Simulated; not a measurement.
# Counting the atoms in a cell of CuTe

CuTe, orthorhombic, space group Pmmn (No. 59); a = 3.146 Å, b = 3.983 Å and c = 6.854 Å. The picture shows the structure after relaxing cell and atoms with PBE with D4 dispersion.

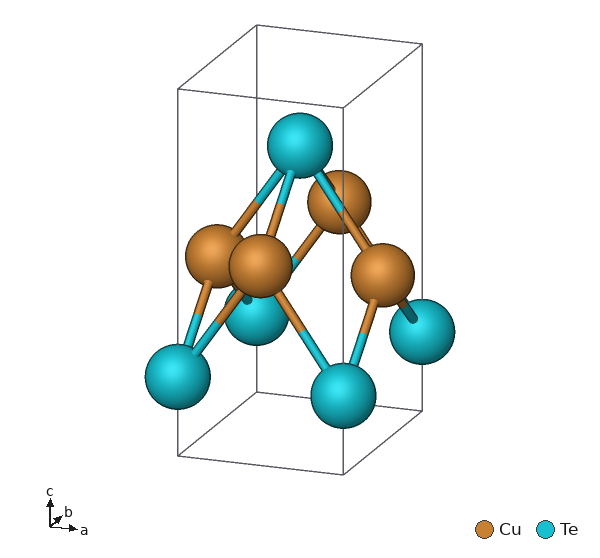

An atom on a face belongs half to this cell, one on an edge a quarter and one at a corner an eighth, since the neighbouring cells share it. That gives:

```
element       place  drawn  share of each  atoms
     Cu   on a face      4            1/2      2
     Te  on an edge      4            1/4      1
     Te      inside      1              1      1
```

So the cell holds 2 Cu and 2 Te, which is two formula units of CuTe.

Its volume is 85.88 Å³ and the atoms in it weigh 382.29 u, so the density is 382.29 × 1.6605 / 85.88 = 7.39 g/cm³.

Measured cost: 52 s on 4 threads of Intel Xeon 6975P-C (Granite Rapids), shared host (cell relaxation, PBE+D4, CuTe, 4 atoms, k-mesh 12×8×6, cutoff 420 eV).
